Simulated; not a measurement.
**Cs2KLaF6: densities and their changes**

Space group Fm-3m. The cell comes from a database of computed structures, not from a measurement.

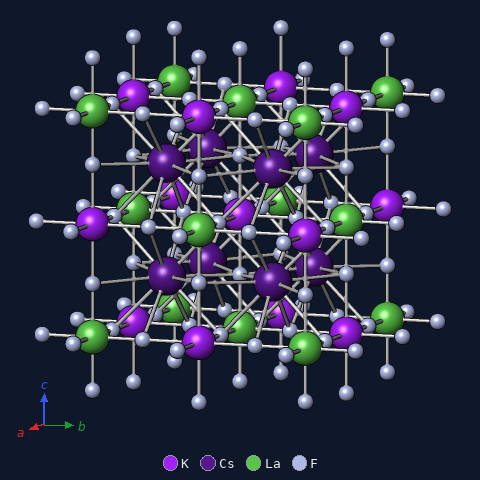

The conventional cell.

Input file:

```
crystal:
  lattice:
    - [0.0, 4.933774, 4.933774]
    - [4.933774, 0.0, 4.933774]
    - [4.933774, 4.933774, 0.0]
  atoms:
    - { symbol: K, position: [0.5, 0.5, 0.5] }
    - { symbol: Cs, position: [0.25, 0.25, 0.25] }
    - { symbol: Cs, position: [0.75, 0.75, 0.75] }
    - { symbol: La, position: [0.0, 0.0, 0.0] }
    - { symbol: F, position: [0.76381, 0.23619, 0.23619] }
    - { symbol: F, position: [0.23619, 0.76381, 0.76381] }
    - { symbol: F, position: [0.23619, 0.76381, 0.23619] }
    - { symbol: F, position: [0.76381, 0.23619, 0.76381] }
    - { symbol: F, position: [0.23619, 0.23619, 0.76381] }
    - { symbol: F, position: [0.76381, 0.76381, 0.23619] }
basis:
  ecutwfc: 420
  fft_grid_basis: typed
kpoints:
  mp_grid: { grid: [6, 6, 6] }
hamiltonian:
  xc: pbe
  pseudopotentials: { kind: paw }
scf:
  occupations: { method: gaussian, width: 0.05 }
output:
  forces: true
  stress: true
  eigenvalues: true
  bader: true
  write_density: true
  volumetric_format: npy
  elf: true
```

Launched as:

```sh
dft run input.yaml --threads 2 --pin off --max-ram 4096MiB --backend cpu --events-out ev --progress --plain --runs-dir out
```

The picture shows the conventional cell (a = 9.87 Å, b = 9.87 Å, c = 9.87 Å, α = 90.00°, β = 90.00°, γ = 90.00°).

These are results of DFT PBE, scalar-relativistic, plane waves, PAW, not measurements.

Core electrons are frozen (PAW), so the maps are meaningful between the atoms, not at the nuclei.

## 1. Bonding charge

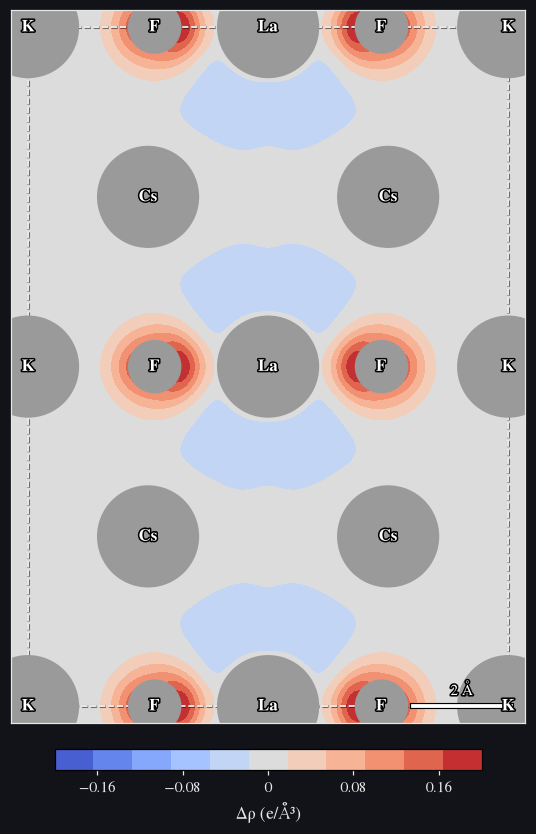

Density of the crystal less the sum of free-atom densities: a map on the (101) plane of the conventional cell, with grey discs over the atomic cores. Cores are masked to 1.0 Å (K), 1.0 Å (Cs), 1.0 Å (La) and 0.6 Å (F).

Q: Where does charge go when the atoms form this crystal?

A: F–La (2.33 Å): Δρ is +0.03 e/Å³ at the midpoint (close to a masked core, so read it with care).
F–K (2.60 Å): Δρ is about zero at the midpoint, so little or no bond charge builds up halfway.
Cs–F (3.49 Å): Δρ is −0.012 e/Å³ at the midpoint, so little or no bond charge builds up halfway.
Over the whole cell, outside the masked cores, the largest gain, 0.18 e/Å³, lies 0.7 Å from a fluorine nucleus, and the largest loss, 0.04 e/Å³, lies 1.5 Å from a lanthanum nucleus and 1.9 Å from a fluorine one.
The rearranged charge, half the integral of |Δρ|, is about 0.24 e an atom.
Bader charges: K +0.88, Cs +0.91, La +2.23 and F −0.82 e.

## 2. States by energy

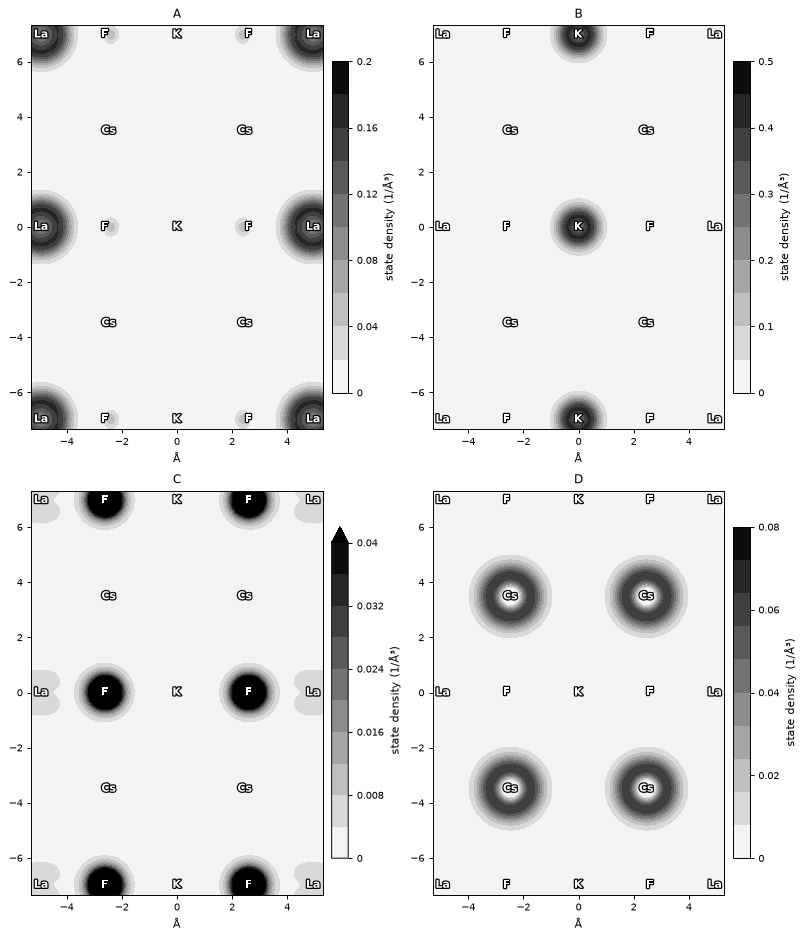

Cs2KLaF6: densities of the states in four energy windows, on the (110) plane of the conventional cell.

Q: Match the panels to the energy ranges (zero at the valence-band maximum): −11.48 to −11.40 eV, −8.87 to −8.78 eV, −5.30 to −4.97 eV and −1.6 to 0.0 eV.

A: Panel A: −11.48 to −11.40 eV, a separate group of bands, mainly La 5p (90 %).
Panel B: −8.87 to −8.78 eV, a separate group of bands, mainly K 3p (over 95 %).
Panel C: −1.6 to 0.0 eV, the whole upper valence band, mainly F 2p (95 %).
Panel D: −5.30 to −4.97 eV, a separate group of bands, mainly Cs 5p (over 95 %).
The characters are Löwdin shares on a minimal set of atomic orbitals.

## 3. Change of volume

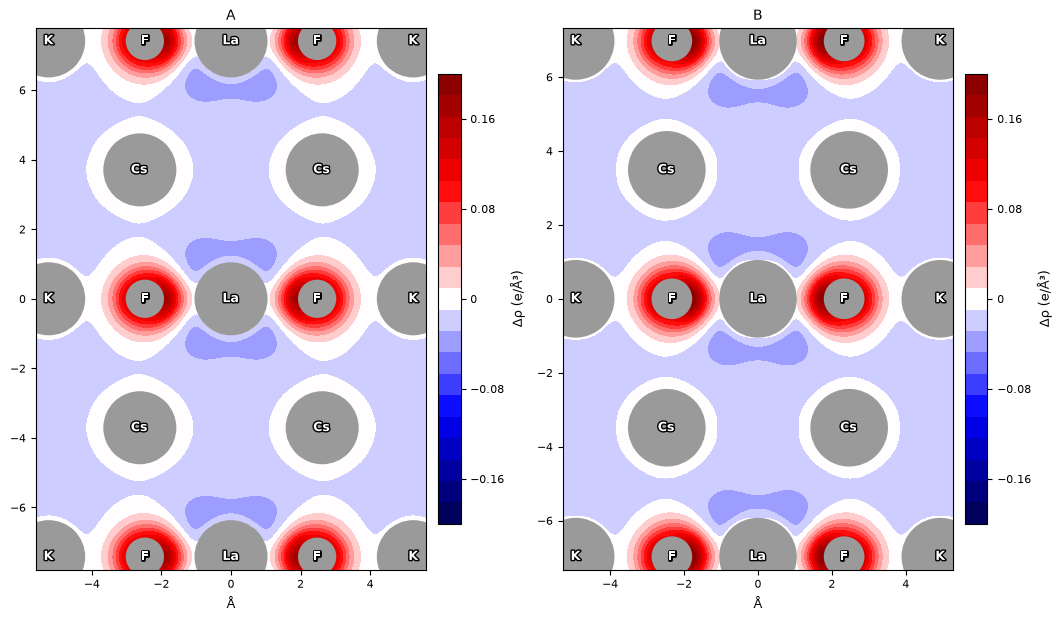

Cs2KLaF6: deformation density on the (110) plane of the conventional cell at two volumes, with the same fractional coordinates and one colour scale. Grey discs cover the cores.

Q: How do the two volumes compare, and how does the bonding charge respond?

A: A is the larger cell: A has 120 % of the volume of B. From B to A, F–K goes from 2.60 to 2.77 Å, and Δρ at its midpoint stays at about zero. From B to A, Cs–F goes from 3.49 to 3.71 Å, and Δρ at its midpoint from −0.012 to −0.010 e/Å³. The pressure is −0.1 GPa in B and −4.6 GPa in A. Bader charges in B: K +0.88, Cs +0.91, La +2.23 and F −0.82 e; in A: K +0.90, Cs +0.93, La +2.26 and F −0.83 e. The rearranged charge is 0.24 e an atom in B and 0.25 e in A. The scaled cell isn't relaxed: forces reach 1.0 eV/Å.

## 4. Taking out a sublattice

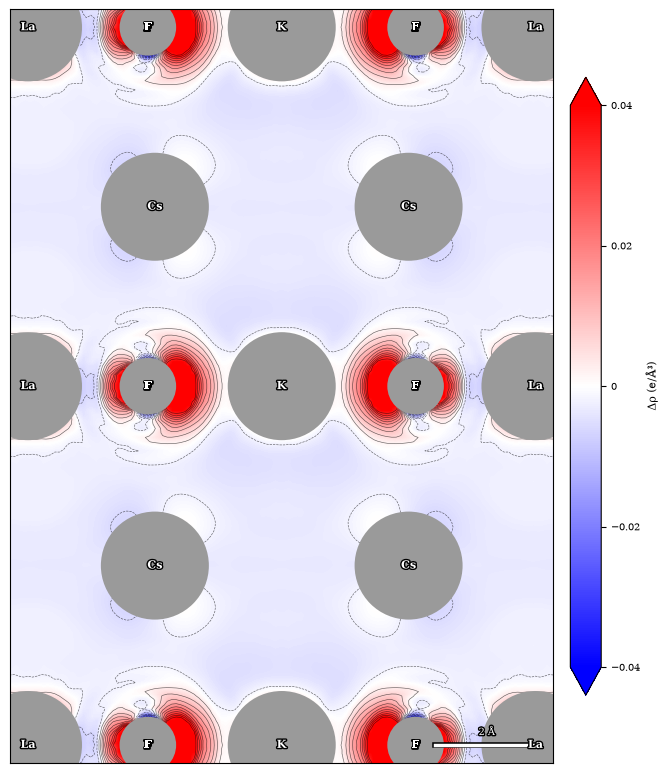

Density of the crystal less the densities of its K sublattice and of the rest (Cs, La and F), each computed alone with the atoms in place (the rest with spin, the K sublattice without): a map on the (011) plane of the conventional cell, with grey discs over the atomic cores. Cores are masked to 1.0 Å (K), 1.0 Å (Cs), 1.0 Å (La) and 0.6 Å (F).

Q: What does the difference density show?

A: Over the whole cell, outside the masked cores, the largest gain lies at the edge of the masked core of F, and the largest loss lies at the edge of the masked core of F.
- About 0.6 e is rearranged for each K atom.
- By Bader's partition K carries +0.88 e, so it gives electrons to the rest.

Q: How much energy binds the K sublattice to the rest, with both frozen?

A: E(crystal) − E(K sublattice) − E(rest) is −7.2 eV for each K atom (negative: bound). The references are the frozen sublattices, not the elements, so this isn't a formation energy. A moment in a sublattice run without spin would make it less negative.

## 5. Putting it together

The two pressures give a mean stiffness −ΔP/Δln V of about 25 GPa over this range, with the atoms held at their fractional positions.

Time and hardware: 5 timed runs behind this needed 3.6 to 72 s of wall time each (median 48 s), on 2 threads of Arm Neoverse N1. The hosts were shared with other jobs. The program was a development build.
